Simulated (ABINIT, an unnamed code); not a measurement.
# CdTe (F-43m): Bethe-Salpeter spectra with ABINIT, part 2 of 3

Wanted: excitons and ε₂ of CdTe (F-43m), with cost.

ABINIT 10.8.3 and the unnamed code; PBE and many-body steps on it, plane waves. Known limits of the many-body steps: not at the basis limit; mesh may overstate the screening; no spin-orbit coupling; coarse k mesh; bindings not settled in the k mesh.

So far. Step 5 (Excitons): The lowest state lies at 1.441 eV, 0.093 eV under the direct gap. Step 6 (Triplet (no exchange term)): The lowest triplet lies at 1.427 eV; without spin-orbit coupling triplets are dark, so no spectrum is read.

## Step 7: Beyond Tamm-Dancoff

Level of this step: Bethe-Salpeter equation on PBE with a scissors shift, plane waves, norm-conserving pseudopotentials (ABINIT).

run.abi reads:

```
acell 3*1.0 Angstrom
rprim 
  0.000000000000 3.240000000000 3.240000000000
  3.240000000000 0.000000000000 3.240000000000
  3.240000000000 3.240000000000 0.000000000000
ntypat 2
znucl 48 52
natom 2
typat 1 2
xred 
  0.000000000000 0.000000000000 0.000000000000
  0.250000000000 0.250000000000 0.250000000000
pp_dirpath "pseudos"
pseudos "Cd.upf, Te.upf"
ecut 47
ngkpt 4 4 4
nshiftk 1
shiftk 0 0 0
kptopt 1
chksymbreak 0
istwfk *1
occopt 1
irdwfk 1
optdriver 99
bs_calctype 1
mbpt_sciss 0.764 eV
bs_loband 20
nband 24
bs_exchange_term 1
bs_coulomb_term 11
bs_coupling 1
bs_algorithm 1
bs_freq_mesh 0 6 0.05 eV
zcut 0.15 eV
ecuteps 4
ecutwfn 23.5
inclvkb 2
irdscr 1
indata_prefix "in"
outdata_prefix "out"
tmpdata_prefix "tmp"
```

Started as:

```console
> OMP_NUM_THREADS=1 mpirun -n 8 abinit run.abi > log
```

Numbers of over 12 decimals in the logs are rounded to 6 here.

Log:

```text
.Version 10.8.3 of ABINIT. v10.8.2 released Aug 2026.

 Symmetries : space group F-4 3 m (#216); Bravais cF (face-center cubic)
[... echo of the input left out ...]
== DATASET  1 ==================================================================
-   mpi_nproc: 8, omp_nthreads: 1 (-1 if OMP is not activated)

--- !DatasetInfo
iteration_state: {dtset: 1, }
dimensions: {natom: 2, nkpt: 8, mband: 24, nsppol: 1, nspinor: 1, nspden: 1, mpw: 2525, }
cutoff_energies: {ecut:  23.5, pawecutdg:  -1.0, }
electrons: {nelect:   4.40000000E+01, charge:   0.00000000E+00, occopt:   1.00000000E+00, tsmear:   1.00000000E-02, }

 Exciton: Calculation of dielectric properties by solving the Bethe-Salpeter equation
 in frequency domain and reciprocal space on a transitions basis set.
 Based on a program developed by L. Reining, V. Olevano, F. Sottile,
 S. Albrecht, and G. Onida. Incorporated in ABINIT by M. Giantomassi.

.Using double precision arithmetic ; gwpc =  8

[... cell and pseudopotentials left out ...]
--------------------------------------------------------------------------------

 ==== K-mesh for the wavefunctions ====
 Number of points in the irreducible wedge :     8
[... list of points left out ...]
 Together with 24 symmetry operations and time-reversal symmetry
 yields    64 points in the full Brillouin Zone.

 ==== Q-mesh for the screening function ====
 Number of points in the irreducible wedge :     8
[... list of points left out ...]
 Together with 24 symmetry operations and time-reversal symmetry
 yields    64 points in the full Brillouin Zone.

 vcoul_init : cutoff-mode = AUXILIARY_FUNCTION
 q-points for optical limit:   1
     1)      0.000010    0.000020    0.000030
 setmesh: FFT mesh size selected  =    27x   27x   27
[...]
q = (  1.125209  0.000000  0.000000) [r.l.u.]
 q = (  0.000000  1.125209  0.000000) [r.l.u.]
 q = (  0.000000  0.000000  1.125209) [r.l.u.]
 q = (  0.000000  0.974460  0.974460) [r.l.u.]
 q = (  0.974460  0.000000  0.974460) [r.l.u.]
 q = (  0.974460  0.974460  0.000000) [r.l.u.]
 Number of electrons calculated from density =   43.9149; Expected =   44.0000
 average of density, n =  0.095664
 r_s =    1.3564
 omega_plasma =   29.8353 [eV]

. Writing resonant excitonic Hamiltonian on file out_BSR; file size=   0.00 [Gb].
. Writing coupling excitonic Hamiltonian on file out_BSC; file size=   0.00 [Gb].
. Direct diagonalization of the full excitonic Hamiltonian, Matrix size= 768
. Using LAPACK sequential version to solve FHv = ev with H positive definite.
 First excitonic eigenvalue:    1.44 [eV].
 Last  excitonic eigenvalue:   10.33 [eV].

 GW  direct gap       1.53  0.00 [eV]
 EXC direct gap       1.44  0.00 [eV]
 EXC binding energy   0.09  0.00 [eV]

 Excitonic eigenvalues up to the GW energy gap [eV]
385 (  1.44  0.00)
386 (  1.44  0.00)
387 (  1.44  0.00)

 Macroscopic dielectric function:
 omega [eV] <KS_RPA_nlf>  <GW_RPA_nlf>  <BSE>
   0.0000  25.0203   0.0000  15.8855   0.0000  17.2936  -0.0000
   0.0500  25.0765   0.3949  15.8948   0.0574  17.3058   0.0764
   0.1000  25.2471   0.8075  15.9225   0.1154  17.3426   0.1538
[...]
0.4000  29.2601   5.2805  16.5108   0.5188  18.1280   0.7035
   0.4500  30.5875   6.9597  16.6896   0.6042  18.3691   0.8236

 Writing KS-RPA macroscopic dielectric function without local fields to file: out_RPA_NLF_MDF
 Writing GW-RPA macroscopic dielectric function without local fields to file: out_GW_NLF_MDF
 Writing EXC Macroscopic dielectric function to file: out_EXC_MDF

== END DATASET(S) ==============================================================
================================================================================

 -outvars: echo values of variables after computation  --------
           etotal      0.0000000000E+00
            nband          24
             nkpt           8
          spgroup         216
 [... the other variables as echoed above ...]

 Calculation completed.
```

On 8 MPI ranks of Arm Neoverse N1, shared host.

This step gave:

```yaml
direct_gap_of_the_transition_levels: 1.534 eV
transitions_in_the_window: 384
lowest_state: 1.44 eV
binding_of_the_lowest_state_below_the_direct_gap: 0.09400 eV
coulomb_term_of_one_mesh_cell: 0.09698 eV
```

The binding is 0.97 times the screened Coulomb term of one mesh cell (0.10 eV), so it is not shown settled.

The lowest state lies at 1.440 eV, 0.094 eV under the direct gap.

## Step 8: Dielectric constant by perturbation theory

This step: unnamed code; DFT, PBE, linear response to an electric field, plane waves, PAW.

ε∞ sets how strongly the crystal screens. Perturbation theory gives it with local fields and without a sum over empty bands.

input.yaml reads:

```yaml
crystal:
  lattice:
    - [0.0, 3.24, 3.24]
    - [3.24, 0.0, 3.24]
    - [3.24, 3.24, 0.0]
  atoms:
    - { symbol: Cd, position: [0.0, 0.0, 0.0] }
    - { symbol: Te, position: [0.25, 0.25, 0.25] }
kpoints:
  mp_grid: { grid: [6, 6, 6] }
hamiltonian:
  xc: pbe
scf:
  occupations: { method: fixed }
dielectric: {}
```

Started as:

```console
> dft run input.yaml --threads 8 --pin off --max-ram 18432MiB --backend cpu --events-out ev --progress --plain --runs-dir out
```

Log:

```text
Engine: dft, aarch64-unknown-linux-gnu
Pseudopotentials: kind: paw
Pseudopotential: Cd, paw, valence charge 20, recommended cutoff 420 eV (normal), Cd.paw
Pseudopotential: Te, paw, valence charge 16, recommended cutoff 420 eV (normal), Te.paw
Functional definition: PBE
  parameter kappa = 0.804
  parameter beta = 0.066725
  exchange = pbe_x(kappa = kappa, mu = beta*pi^2/3)
  correlation = pbe_c(beta = beta)
[...]
site 0:
         2.18117    0.00000   -0.00000
         0.00000    2.18117   -0.00000
         0.00000    0.00000    2.18117
    site 1:
        -2.18117   -0.00000    0.00000
        -0.00000   -2.18117    0.00000
        -0.00000   -0.00000   -2.18117
  Z* charge neutrality: 6.004e-4 e pre-enforcement
  solved inside a basis spanned on kpoints, on 8×8×8 k-points transformed towards the longest dipole: ε∞ is read to err by 2.4e-2, Z* by 2.1e-2 e (field_mesh: kpoints solves on kpoints); Z* is corrected for what the basis lacks
[key lines of the parts left out:]
SCF converged after 8 iterations
Free energy (F): -15235.299525 eV
Fermi energy:    7.470157 eV
```

Elapsed: 20 s, on 8 threads; peak memory 0.6 GiB.

The field response gives a mean ε∞ of 8.67, which the model screening below takes as its input.

## Step 9: Model screening

This step: ABINIT 10.8.3; Bethe-Salpeter equation on PBE with a scissors shift, plane waves, norm-conserving pseudopotentials.

run.abi, as its differences from that of step 7:

```diff
@@ -27,8 +27,8 @@
 bs_loband 20
-nband 24
+nband 26
 bs_exchange_term 1
-bs_coulomb_term 11
-bs_coupling 1
-bs_algorithm 1
-bs_freq_mesh 0 6 0.05 eV
+bs_coulomb_term 21
+bs_coupling 0
+bs_algorithm 2
+bs_freq_mesh 0 8 0.05 eV
 zcut 0.15 eV
@@ -37,3 +37,6 @@
 inclvkb 2
-irdscr 1
+mdf_epsinf 8.67
+irdden 1
+bs_haydock_niter 300
+bs_haydock_tol -0.02 0
 indata_prefix "in"
```

Started as:

```console
> OMP_NUM_THREADS=1 mpirun -n 8 abinit run.abi > log
```

Log:

```text
.Version 10.8.3 of ABINIT. v10.8.2 released Aug 2026.

 Symmetries : space group F-4 3 m (#216); Bravais cF (face-center cubic)
[... echo of the input left out ...]
== DATASET  1 ==================================================================
-   mpi_nproc: 8, omp_nthreads: 1 (-1 if OMP is not activated)

--- !DatasetInfo
iteration_state: {dtset: 1, }
dimensions: {natom: 2, nkpt: 8, mband: 26, nsppol: 1, nspinor: 1, nspden: 1, mpw: 2525, }
cutoff_energies: {ecut:  23.5, pawecutdg:  -1.0, }
[...]
0.0500  25.8973   0.3953  16.6274   0.0576  19.5913   0.1083
   0.1000  26.0681   0.8081  16.6553   0.1159  19.6428   0.2184
[...]
0.4000  30.0843   5.2831  17.2457   0.5206  20.7631   1.0441
   0.4500  31.4126   6.9626  17.4252   0.6062  21.1150   1.2396

== END DATASET(S) ==============================================================
================================================================================

 -outvars: echo values of variables after computation  --------
           etotal      0.0000000000E+00
            nband          26
             nkpt           8
          spgroup         216
 [... the other variables as echoed above ...]

 Calculation completed.
```

Numbers from this step:

```yaml
direct_gap_of_the_transition_levels: 1.534 eV
transitions_in_the_window: 768
coulomb_term_of_one_mesh_cell: 0.2889 eV
```

The ε₂ has structure finer than the step of the table below, so its rows give means over 0.5 eV, whole bins alone (the curve runs from 0 to 7.95 eV). Peaks (eV: height): BSE 1.25: 45.1, 2.90: 33.5, 4.85: 23.5; no electron-hole interaction 1.55: 41.2, 3.20: 30.2, 5.15: 29.5, 6.35: 9.74; Kohn-Sham, no shift 0.75: 40.5, 2.45: 30.0, 4.35: 29.5, 5.60: 9.83.

Mean over the three Cartesian directions of q; broadening 0.15 eV; transition window only. Limits: finite bands, cutoff and mesh; no spin-orbit coupling; exciton not shown settled in the k mesh. ε₂ against photon energy; means over each step:

| photon energy (eV) | BSE | no electron-hole interaction | Kohn-Sham, no shift |
| --- | --- | --- | --- |
| 0.5 | 1.65 | 0.749 | 13.9 |
| 1.0 | 16.6 | 3.72 | 17.5 |
| 1.5 | 18.3 | 25.6 | 2.69 |
| 2.0 | 3.10 | 5.58 | 5.20 |
| 2.5 | 7.53 | 2.79 | 22.0 |
| 3.0 | 22.4 | 15.1 | 4.69 |
| 3.5 | 4.01 | 13.8 | 3.81 |
| 4.0 | 3.87 | 3.03 | 16.3 |
| 4.5 | 15.9 | 9.04 | 20.3 |
| 5.0 | 15.4 | 22.4 | 4.27 |
| 5.5 | 3.45 | 10.2 | 6.61 |
| 6.0 | 4.83 | 3.91 | 6.28 |
| 6.5 | 5.14 | 7.86 | 4.92 |
| 7.0 | 4.37 | 4.77 | 2.93 |
| 7.5 | 3.26 | 4.70 | 2.43 |

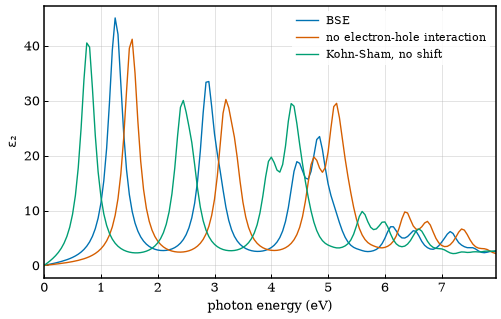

ε₂, plotted against photon energy.

## Step 10: Empty states on the mesh, 6×6×6 mesh, 36 bands

This step: DFT, PBE, plane waves, norm-conserving pseudopotentials.

run.abi reads:

```
acell 3*1.0 Angstrom
rprim 
  0.000000000000 3.240000000000 3.240000000000
  3.240000000000 0.000000000000 3.240000000000
  3.240000000000 3.240000000000 0.000000000000
ntypat 2
znucl 48 52
natom 2
typat 1 2
xred 
  0.000000000000 0.000000000000 0.000000000000
  0.250000000000 0.250000000000 0.250000000000
pp_dirpath "pseudos"
pseudos "Cd.upf, Te.upf"
ecut 47
ngkpt 6 6 6
nshiftk 1
shiftk 0.11 0.21 0.31
kptopt 3
chksymbreak 0
iscf -2
irdden 1
istwfk *1
nband 36
nbdbuf 4
tolwfr 1e-09
nstep 60
prtvol 0
indata_prefix "in"
outdata_prefix "out"
tmpdata_prefix "tmp"
```

Log:

```text
.Version 10.8.3 of ABINIT. v10.8.2 released Aug 2026.

 Symmetries : space group F-4 3 m (#216); Bravais cF (face-center cubic)
[... echo of the input left out ...]
== DATASET  1 ==================================================================
-   mpi_nproc: 8, omp_nthreads: 1 (-1 if OMP is not activated)

--- !DatasetInfo
iteration_state: {dtset: 1, }
dimensions: {natom: 2, nkpt: 216, mband: 36, nsppol: 1, nspinor: 1, nspden: 1, mpw: 7089, }
cutoff_energies: {ecut:  47.0, pawecutdg:  -1.0, }
[...]
-0.10606   -0.09671   -0.09668    0.18858    0.19674    0.19755    0.23555    0.36605
   0.36937    0.37022    0.47684    0.53341    0.54361    0.56999    0.57077    0.58184
   0.66516    0.88940    0.89331    0.89452
 prteigrs : prtvol=0 or 1, do not print more k-points.

== END DATASET(S) ==============================================================
================================================================================

 -outvars: echo values of variables after computation  --------
            nband          36
             nkpt         216
          spgroup         216
 [... the other variables as echoed above ...]

 Calculation completed.
```

Numbers from this step:

* gap: 1.034 eV
* k of the valence top: 0.0183, 0.035, 0.0517
* k of the conduction bottom: 0.0183, 0.035, 0.0517
* least direct gap: 1.034 eV
* k points computed: 216
* lowest point of the top converged band, above the valence top: 10.46 eV

On this mesh the gap is 1.034 eV.

## Step 11: Denser, shifted k mesh (6×6×6)

This step: Bethe-Salpeter equation on PBE with a scissors shift, plane waves, norm-conserving pseudopotentials.

run.abi, as its differences from that of step 10:

```diff
@@ -20,10 +20,23 @@
 chksymbreak 0
-iscf -2
+istwfk *1
+occopt 1
+irdwfk 1
+optdriver 99
+bs_calctype 1
+mbpt_sciss 0.764 eV
+bs_loband 20
+nband 26
+bs_exchange_term 1
+bs_coulomb_term 21
+bs_coupling 0
+bs_algorithm 2
+bs_freq_mesh 0 8 0.05 eV
+zcut 0.15 eV
+ecuteps 3
+ecutwfn 23.5
+inclvkb 2
+mdf_epsinf 8.67
 irdden 1
-istwfk *1
-nband 36
-nbdbuf 4
-tolwfr 1e-09
-nstep 60
-prtvol 0
+bs_haydock_niter 300
+bs_haydock_tol -0.02 0
 indata_prefix "in"
```

Log:

```text
.Version 10.8.3 of ABINIT. v10.8.2 released Aug 2026.

 Symmetries : space group F-4 3 m (#216); Bravais cF (face-center cubic)
[... echo of the input left out ...]
== DATASET  1 ==================================================================
-   mpi_nproc: 8, omp_nthreads: 1 (-1 if OMP is not activated)

--- !DatasetInfo
iteration_state: {dtset: 1, }
dimensions: {natom: 2, nkpt: 216, mband: 26, nsppol: 1, nspinor: 1, nspden: 1, mpw: 2532, }
cutoff_energies: {ecut:  23.5, pawecutdg:  -1.0, }
[...]
0.0500   9.4091   0.0249   7.6885   0.0079   8.4098   0.0116
   0.1000   9.4209   0.0502   7.6924   0.0158   8.4155   0.0233
[...]
0.4000   9.6774   0.2429   7.7719   0.0662   8.5332   0.0995
   0.4500   9.7579   0.2903   7.7951   0.0756   8.5680   0.1142

== END DATASET(S) ==============================================================
================================================================================

 -outvars: echo values of variables after computation  --------
           etotal      0.0000000000E+00
            nband          26
             nkpt         216
          spgroup         216
 [... the other variables as echoed above ...]

 Calculation completed.
```

Numbers from this step:

```yaml
direct_gap_of_the_transition_levels: 1.798 eV
transitions_in_the_window: 2592
coulomb_term_of_one_mesh_cell: 0.1926 eV
```

The ε₂ has structure finer than the step of the table below, so its rows give means over 0.5 eV, whole bins alone (the curve runs from 0 to 7.95 eV). Peaks (eV: height): BSE 1.60: 4.55, 3.20: 12.3, 4.95: 12.6, 6.40: 7.18; no electron-hole interaction 1.80: 3.88, 3.45: 10.0, 5.25: 14.5; Kohn-Sham, no shift 1.05: 3.85, 2.70: 9.95, 4.45: 14.4.

Mean over the three Cartesian directions of q; broadening 0.15 eV; transition window only. Limits: finite bands, cutoff and mesh; no spin-orbit coupling; exciton not shown settled in the k mesh. Table of ε₂ by photon energy; means over each step:

| photon energy (eV) | BSE | no electron-hole interaction | Kohn-Sham, no shift |
| --- | --- | --- | --- |
| 0.5 | 0.130 | 0.0850 | 0.385 |
| 1.0 | 0.435 | 0.239 | 2.52 |
| 1.5 | 2.79 | 1.23 | 1.53 |
| 2.0 | 2.05 | 2.41 | 4.03 |
| 2.5 | 4.95 | 2.40 | 7.76 |
| 3.0 | 9.62 | 5.47 | 6.48 |
| 3.5 | 7.74 | 8.37 | 7.80 |
| 4.0 | 8.41 | 6.25 | 9.87 |
| 4.5 | 9.61 | 8.98 | 12.6 |
| 5.0 | 10.8 | 11.6 | 8.11 |
| 5.5 | 6.06 | 10.6 | 8.12 |
| 6.0 | 5.79 | 7.71 | 7.72 |
| 6.5 | 6.62 | 8.50 | 5.49 |
| 7.0 | 4.89 | 6.43 | 4.26 |
| 7.5 | 4.36 | 4.93 | 2.74 |

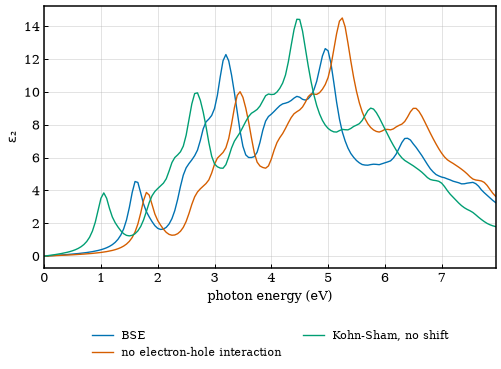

ε₂ against photon energy.

## Step 12: Empty states on the mesh, 8×8×8 mesh, 36 bands

This step: DFT, PBE, plane waves, norm-conserving pseudopotentials.

run.abi reads:

```
acell 3*1.0 Angstrom
rprim 
  0.000000000000 3.240000000000 3.240000000000
  3.240000000000 0.000000000000 3.240000000000
  3.240000000000 3.240000000000 0.000000000000
ntypat 2
znucl 48 52
natom 2
typat 1 2
xred 
  0.000000000000 0.000000000000 0.000000000000
  0.250000000000 0.250000000000 0.250000000000
pp_dirpath "pseudos"
pseudos "Cd.upf, Te.upf"
ecut 47
ngkpt 8 8 8
nshiftk 1
shiftk 0.11 0.21 0.31
kptopt 3
chksymbreak 0
iscf -2
irdden 1
istwfk *1
nband 36
nbdbuf 4
tolwfr 1e-09
nstep 60
prtvol 0
indata_prefix "in"
outdata_prefix "out"
tmpdata_prefix "tmp"
```

Log:

```text
.Version 10.8.3 of ABINIT. v10.8.2 released Aug 2026.

 Symmetries : space group F-4 3 m (#216); Bravais cF (face-center cubic)
[... echo of the input left out ...]
== DATASET  1 ==================================================================
-   mpi_nproc: 8, omp_nthreads: 1 (-1 if OMP is not activated)

--- !DatasetInfo
iteration_state: {dtset: 1, }
dimensions: {natom: 2, nkpt: 512, mband: 36, nsppol: 1, nspinor: 1, nspden: 1, mpw: 7091, }
cutoff_energies: {ecut:  47.0, pawecutdg:  -1.0, }
[...]
-0.10615   -0.09670   -0.09669    0.19224    0.19738    0.19784    0.23217    0.36691
   0.36880    0.36929    0.47496    0.53792    0.54472    0.56938    0.56988    0.57718
   0.66258    0.89231    0.89453    0.89520
 prteigrs : prtvol=0 or 1, do not print more k-points.

== END DATASET(S) ==============================================================
================================================================================

 -outvars: echo values of variables after computation  --------
            nband          36
             nkpt         512
          spgroup         216
 [... the other variables as echoed above ...]

 Calculation completed.
```

This step gave:

- gap: 0.9342 eV
- k of the valence top: 0.0138, 0.0263, 0.0388
- k of the conduction bottom: 0.0138, 0.0263, 0.0388
- least direct gap: 0.9342 eV
- k points computed: 512
- lowest point of the top converged band, above the valence top: 10.32 eV

On this mesh the gap is 0.934 eV.

## Step 13: Denser, shifted k mesh (8×8×8)

This step: Bethe-Salpeter equation on PBE with a scissors shift, plane waves, norm-conserving pseudopotentials.

run.abi, as its differences from that of step 12:

```diff
@@ -20,10 +20,23 @@
 chksymbreak 0
-iscf -2
+istwfk *1
+occopt 1
+irdwfk 1
+optdriver 99
+bs_calctype 1
+mbpt_sciss 0.764 eV
+bs_loband 20
+nband 26
+bs_exchange_term 1
+bs_coulomb_term 21
+bs_coupling 0
+bs_algorithm 2
+bs_freq_mesh 0 8 0.05 eV
+zcut 0.15 eV
+ecuteps 3
+ecutwfn 23.5
+inclvkb 2
+mdf_epsinf 8.67
 irdden 1
-istwfk *1
-nband 36
-nbdbuf 4
-tolwfr 1e-09
-nstep 60
-prtvol 0
+bs_haydock_niter 300
+bs_haydock_tol -0.02 0
 indata_prefix "in"
```

Log:

```text
.Version 10.8.3 of ABINIT. v10.8.2 released Aug 2026.

 Symmetries : space group F-4 3 m (#216); Bravais cF (face-center cubic)
[... echo of the input left out ...]
== DATASET  1 ==================================================================
-   mpi_nproc: 8, omp_nthreads: 1 (-1 if OMP is not activated)

--- !DatasetInfo
iteration_state: {dtset: 1, }
dimensions: {natom: 2, nkpt: 512, mband: 26, nsppol: 1, nspinor: 1, nspden: 1, mpw: 2529, }
cutoff_energies: {ecut:  23.5, pawecutdg:  -1.0, }
[...]
0.0500   8.9734   0.0223   7.3936   0.0071   8.0402   0.0101
   0.1000   8.9839   0.0451   7.3971   0.0141   8.0452   0.0202
[...]
0.4000   9.2137   0.2234   7.4683   0.0594   8.1471   0.0859
   0.4500   9.2862   0.2697   7.4892   0.0677   8.1771   0.0984

== END DATASET(S) ==============================================================
================================================================================

 -outvars: echo values of variables after computation  --------
           etotal      0.0000000000E+00
            nband          26
             nkpt         512
          spgroup         216
 [... the other variables as echoed above ...]

 Calculation completed.
```

Numbers from this step:

- direct gap of the transition levels: 1.698 eV
- transitions in the window: 6144
- Coulomb term of one mesh cell: 0.1445 eV

(Continued in part 3 of 3.)

[Paths, hosts, dates, memory and timing lines, banners, echoed tables and standing remarks are left out of the program output.]

[Logs are printed without paths, hosts, clocks, repeated set-up lines and the standing remarks that a program may print on its own settings, such as how far it seeks lower states.]

[Runs of the session that timed out or met a known fault of the program may be left out.]

[Hosts, paths, dates, database ids (printed as entryN), source tags and the programs' standing remarks are cut or masked in the printed files.]

[G0W0 gaps are taken among the corrected bands and points alone; a level outside them can change the order at an edge.]

[Where the unnamed code stands beside ABINIT at settings called matched, ABINIT's density can come from a denser mesh and the files from another edition; pairs whose starting gaps differed by over 0.03 eV were left out, so agreement reads better than it is.]
